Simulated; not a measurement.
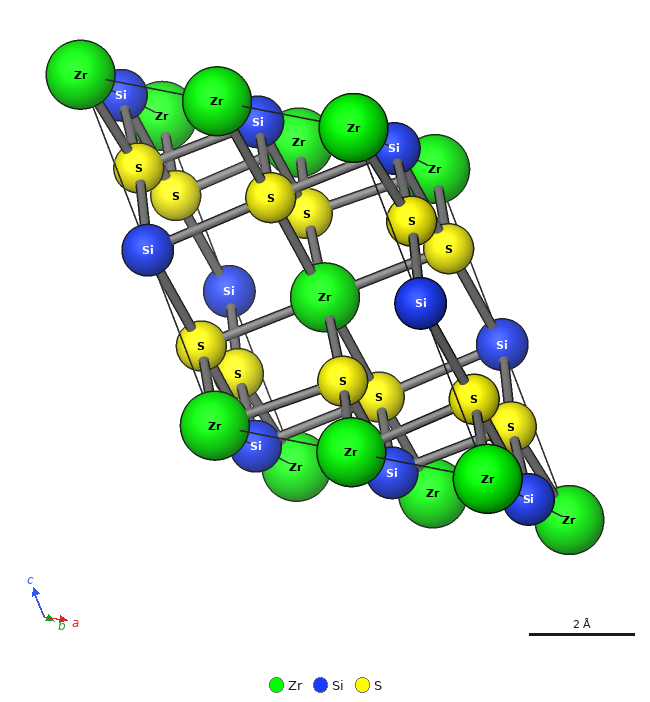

Figure 1. The structure (ball-and-stick view of the cell of the calculation, seen at an oblique angle).

# Single-point calculation, with input and output: Zr₃Si₃S₈

System: Zr₃Si₃S₈ (C2/m, 14 atoms in the cell).
Method: DFT, PBE, plane waves, PAW, no spin polarisation.

The structure derives from a Materials Project entry.

### Input file
```yaml
crystal:
  lattice:
    - [3.669885904, 5.1055729359, 3.6689166574]
    - [-3.6956114344, -5.1055729359, 3.6955238524]
    - [3.6956114344, -5.1055729359, -3.6955238524]
  atoms:
    - { symbol: Zr, position: [0.5, 0.5, 0.5] }
    - { symbol: Si, position: [0.0, 0.0, 0.5] }
    - { symbol: Si, position: [0.0, 0.5, 0.0] }
    - { symbol: Zr, position: [0.5, 0.0, 0.0] }
    - { symbol: Si, position: [0.5, 0.5, 0.0] }
    - { symbol: Zr, position: [0.0, 0.0, 0.0] }
    - { symbol: S, position: [0.5035844264, 0.2689324229, 0.2346520035] }
    - { symbol: S, position: [-0.0223544856, 0.7451764914, 0.232469023] }
    - { symbol: S, position: [1.0223544856, 0.2548235086, 0.767530977] }
    - { symbol: S, position: [0.4964155736, 0.7310675771, 0.7653479965] }
    - { symbol: S, position: [0.5, 0.2553947347, 0.7553947347] }
    - { symbol: S, position: [0.0, 0.7429079587, 0.7429079587] }
    - { symbol: S, position: [0.0, 0.2570920413, 0.2570920413] }
    - { symbol: S, position: [0.5, 0.7446052653, 0.2446052653] }
kpoints:
  mp_grid: { grid: [6, 6, 6] }
hamiltonian:
  xc: pbe
scf:
  occupations: { method: gaussian, width: 0.1 }
output:
  forces: true
  eigenvalues: true
  stress: true
accuracy: low
```

Launch command:
```bash
dft run input.yaml --threads 2 --pin off --max-ram 5120MiB --backend cpu --events-out ev --progress --plain --runs-dir out
```

### Output
```
Engine: dft, x86_64-unknown-linux-gnu
Pseudopotentials: kind: paw
Pseudopotential: Zr, paw, valence charge 12, recommended cutoff 420 eV (normal), Zr.paw
Pseudopotential: Si, paw, valence charge 4, recommended cutoff 420 eV (normal), Si.paw
Pseudopotential: S, paw, valence charge 6, recommended cutoff 420 eV (normal), S.paw
Functional definition: PBE
  parameter kappa = 0.804
  parameter beta = 0.06672455060314922
  exchange = pbe_x(kappa = kappa, mu = beta*pi^2/3)
  correlation = pbe_c(beta = beta)
Crystal: 14 atoms, lattice volume = 276.937 Å³
Basis set: ecut = 420 eV, 5425 PW (Γ), exchange–correlation on 100×100×100 points (8 copies of the dense FFT grid, shifted against one another)
Bands: 62, of which v1, the nominal top of the filled ones, is band 48 counted from 1 (47 counted from 0)
Symmetry: 4 space group operations
Space group: C2/m (ITA 12), of the structure as read, at distance tolerance 6.5e-5 Å
k-points: 68 of 216
Non-local potential: Zr, projectors of the file, l = 0: 3, l = 1: 2, l = 2: 2, l = 3: 2
Non-local potential: Si, projectors of the file, l = 0: 2, l = 1: 2, l = 2: 2
Non-local potential: S, projectors of the file, l = 0: 2, l = 1: 2, l = 2: 2
PAW form: soft (Blöchl's): semilocal exchange-correlation on the pseudo side does not see the compensation charge
PAW one-centre angular grid: Zr, 590 points (default); XC on 64 Gauss nodes
PAW one-centre angular grid: Si, 110 points (default); XC on 64 Gauss nodes
PAW one-centre angular grid: S, 110 points (default); XC on 64 Gauss nodes
Initial density: superposition of atomic densities (neutral atoms: chi_scale 0, normalization atom), corrected by the library's trained network
Initial wavefunctions: pseudopotential atomic-orbital guess
Functional: x = pbe(κ = 0.804, μ = 0.2195149727645171), c = pbe(β = 0.06672455060314922)
SCF iter   1: F=—  HF=-21687.549060 eV  |F-HF|=—  |Δ(HF+E_count)|=         —  Δρ=4.03e-3  dr2=8.16e-2  ethr=1.77e-3  ⟨swp⟩=6.6  Hψ=18302  notcnv=0
preconditioner: auto → LDOS  [metal: Δε(μ)=0.009 eV  Ē_g=8.116 eV  σ=0.100 eV  W_gap=0.05  n_scr=58 (ndim 8)  ℏωp=18.9 eV  f_vac=0.017  D(μ)=4.26/eV (n_scr^D=14)  β→1.0]
SCF iter   2: F=—  HF=-21687.530536 eV  |F-HF|=—  |Δ(HF+E_count)|=   1.85e-2  Δρ=1.57e-3  dr2=1.30e-2  ethr=8.50e-5  ⟨swp⟩=2.0  Hψ=6780  notcnv=0  defer=5
SCF iter   3: F=—  HF=-21687.527203 eV  |F-HF|=—  |Δ(HF+E_count)|=   3.33e-3  Δρ=4.59e-4  dr2=1.26e-3  ethr=1.35e-5  ⟨swp⟩=2.0  Hψ=6118  notcnv=0  defer=5
SCF iter   4: F=—  HF=-21687.526963 eV  |F-HF|=—  |Δ(HF+E_count)|=   2.40e-4  Δρ=1.12e-4  dr2=9.66e-5  ethr=1.31e-6  ⟨swp⟩=2.0  Hψ=6070  notcnv=0  defer=5
SCF iter   5: F=—  HF=-21687.526773 eV  |F-HF|=—  |Δ(HF+E_count)|=   1.90e-4  Δρ=3.79e-5  dr2=4.49e-6  ethr=1.01e-7  ⟨swp⟩=2.0  Hψ=6076  notcnv=0  defer=5
SCF iter   6: F=—  HF=-21687.526775 eV  |F-HF|=—  |Δ(HF+E_count)|=   1.33e-6  Δρ=1.18e-5  dr2=3.91e-7  ethr=4.68e-9  ⟨swp⟩=2.0  Hψ=6734  notcnv=0  defer=5
SCF iter   7: F=-21687.526775 eV  HF=-21687.526775 eV  |F-HF|=9.59e-9  |Δ(HF+E_count)|=   3.03e-7  Δρ=3.48e-6  dr2=4.92e-8  ethr=1.04e-10  ⟨swp⟩=11.3  Hψ=19578  notcnv=0
SCF 1 converged in 7 iterations: F = -21687.526775 eV  dr2 = 4.92e-8
  greatest PAW one-centre occupation: 0.996 electrons in one spin orbital (limit 2), on the Zr atom at site 3 (counted from 0), in its partial waves of l = 0
```

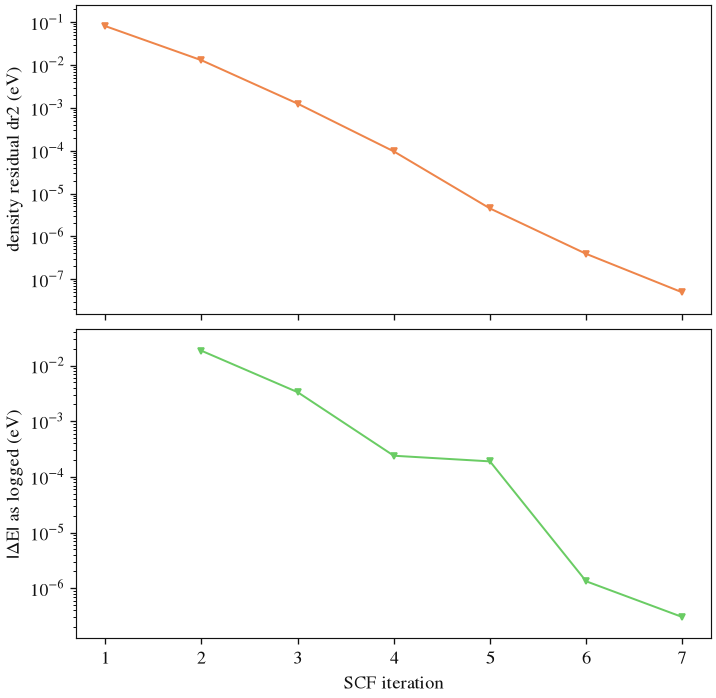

Figure 2. Convergence of the self-consistent field: density residual dr2 and size of the energy change against the SCF iteration. The residual falls at every step.

```
SCF converged after 7 iterations
Free energy (F): -21687.526775 eV
Harris-Foulkes:  -21687.526775 eV  (|F-HF|=9.59e-9)
Internal energy: -21687.502775 eV  (E = F + TS)
E sigma→0 (E₀):  -21687.514775 eV
Entropy (-TS):   -0.024000 eV (-1.714 meV/atom)
Fermi energy:    9.247497 eV
--- Per-component energies (eV) ---
  E_band       = -370.745312
  E_kinetic    = 1974.358720
  E_local      = -3829.469531  (includes V_loc(G=0)·N_el)
  E_nonlocal   = 542.581206
  E_hartree    = 1321.791581
  E_xc         = -1431.940231
  E_vxc        = -1418.344081  (∫ρ·V_xc dr)
  E_paw        = -15198.294956  (= ΣΔE_a)
  E_vpaw       = -283.455983  (= ΣTr[D̂ρ^β])
  E_aug_tail   = 0.000113  (compensation charges beyond the density's cutoff)
  E_ewald      = -5066.529677
  E_smearing   = -0.024000  (= −TS)
  E_closure    = -0.000000  (closes the sum)
  Σ components = -21687.526775   (vs F -21687.526775, Δ=0.00e0)
--- Forces (eV/Å), atoms counted from 1 ---
  atom   1  Zr     0.00000000    -0.00000000     0.00000000
  atom   2  Si     0.00000000     0.00000000    -0.00000000
  atom   3  Si     0.00000000    -0.00000000     0.00000000
  atom   4  Zr     0.00000000     0.00000000     0.00000000
  atom   5  Si    -0.00000000     0.00000000     0.00000000
  atom   6  Zr    -0.00000000     0.00000000     0.00000000
  atom   7  S      0.00795557     0.00000000     0.00359608
  atom   8  S      0.00966145     0.00000000    -0.01002269
  atom   9  S     -0.00966145    -0.00000000     0.01002269
  atom  10  S     -0.00795557    -0.00000000    -0.00359608
  atom  11  S      0.00000000     0.00228758     0.00000000
  atom  12  S      0.00000000     0.00810676     0.00000000
  atom  13  S     -0.00000000    -0.00810676    -0.00000000
  atom  14  S     -0.00000000    -0.00228758    -0.00000000
  max |Σ_I F_I| component: 1.73e-18 eV/Å
--- Stress (GPa, compression-positive) ---
        0.027887      -0.000000       0.029610
       -0.000000       0.083890      -0.000000
        0.029611      -0.000000       0.036489
  P = ⅓ Tr σ = 0.0494 GPa (0.494 kbar)
--- Band table (eV; the first three rows and the last of 68) ---
  k-point 0: bands = ["-40.6558", "-40.6552", "-40.3517", "-18.8062", "-18.7908", "-18.7559", "-18.7401", "-18.7136", "-18.6956", "-18.4481", "-18.4360", "-18.3726", "-6.0168", "-4.6286", "-4.5348", "-4.3298", "-4.3130", "-3.9879", "-3.8752", "-3.7382", "-0.6970", "0.6649", "2.5819", "2.7293", "2.8308", "2.8475", "3.2315", "3.8371", "4.1212", "4.2289", "4.5452", "5.1752", "5.3506", "5.6364", "5.6424", "5.7035", "5.7889", "5.9247", "6.0719", "6.1984", "6.5244", "6.7483", "7.0998", "7.2036", "7.4219", "7.6886", "7.9255", "8.3927", "8.4755", "9.3264", "9.4515", "9.4832", "9.9440", "10.5176", "10.7070", "10.7590", "10.9074", "11.5033", "11.9520", "12.0878", "12.1007", "12.1361"]
  k-point 1: bands = ["-40.6558", "-40.6552", "-40.3517", "-18.8032", "-18.7887", "-18.7546", "-18.7406", "-18.7125", "-18.6963", "-18.4482", "-18.4398", "-18.3758", "-5.9431", "-4.6730", "-4.5603", "-4.3713", "-4.2999", "-4.0261", "-3.8998", "-3.7502", "-0.5032", "0.7421", "2.4243", "2.7482", "2.8549", "2.9349", "3.3866", "3.8412", "4.1552", "4.3064", "4.5901", "5.1667", "5.3023", "5.4354", "5.5235", "5.6341", "5.6942", "5.7899", "5.8603", "6.0310", "6.4315", "6.6186", "6.7678", "7.0968", "7.2966", "7.9228", "8.2135", "8.4193", "8.7203", "9.0105", "9.8239", "10.0762", "10.3378", "10.7930", "10.8179", "10.8889", "11.0259", "11.2693", "11.7472", "11.8660", "12.1472", "12.3522"]
  k-point 2: bands = ["-40.6556", "-40.6553", "-40.3518", "-18.7990", "-18.7829", "-18.7510", "-18.7420", "-18.7092", "-18.6982", "-18.4499", "-18.4474", "-18.3814", "-5.7440", "-4.8815", "-4.6094", "-4.4147", "-4.2621", "-4.1060", "-3.8963", "-3.7923", "-0.0220", "0.8963", "1.7268", "3.0736", "3.1769", "3.2221", "3.7195", "3.8648", "4.0997", "4.4513", "4.5602", "4.8718", "5.0109", "5.0664", "5.2589", "5.4342", "5.4501", "5.5940", "5.7678", "5.8431", "6.2218", "6.3211", "6.5442", "6.9630", "7.2053", "7.8352", "8.1689", "8.8931", "9.2289", "9.5053", "10.4663", "10.6202", "10.7241", "10.8667", "10.9335", "11.2260", "11.4221", "11.5534", "11.6138", "11.8309", "12.0440", "12.5029"]
  k-point 67: bands = ["-40.6554", "-40.6554", "-40.3519", "-18.7878", "-18.7714", "-18.7511", "-18.7359", "-18.7093", "-18.6909", "-18.4676", "-18.4492", "-18.4010", "-5.3749", "-5.1716", "-4.5257", "-4.4008", "-4.3702", "-4.2376", "-4.1588", "-3.6924", "0.6598", "1.3981", "1.9069", "2.9574", "3.1034", "3.1599", "3.4116", "3.7489", "3.9374", "4.1528", "4.1944", "4.4340", "4.4892", "4.8532", "5.2031", "5.2293", "5.3529", "5.7281", "5.7964", "5.9561", "6.0988", "6.4067", "6.8572", "6.8739", "8.3994", "8.4893", "8.5024", "8.8100", "9.9125", "10.1556", "10.1758", "10.2658", "10.5572", "10.6102", "10.6842", "10.6963", "10.7076", "11.1209", "11.6697", "11.6953", "11.8429", "12.0332"]
```

### Key numbers

```csv
quantity,value
outcome,converged
space group (tolerance 0.01 Å),C2/m (12)
electrons treated,96
free energy,−21687.5268 eV
Fermi energy,9.247 eV
gap on the k-point mesh,none (metallic)
pressure,0.05 GPa
largest force (length of the vector),0.014 eV/Å
hardware,"2 threads of Intel Xeon (Granite Rapids), 32 GiB of memory available, shared host"
wall time,19 s (CPU time 37 s)
peak memory,1.2 GiB
```

### Notes

Settings chosen away from the usual ones: kpoints.mp_grid.grid set to [6, 6, 6] (from [8, 8, 8]); accuracy set to low; basis.ecutwfc removed. These settings are looser than, or depart from, a standard set-up, so the numbers are not reference values for this system. The input asks for low accuracy.
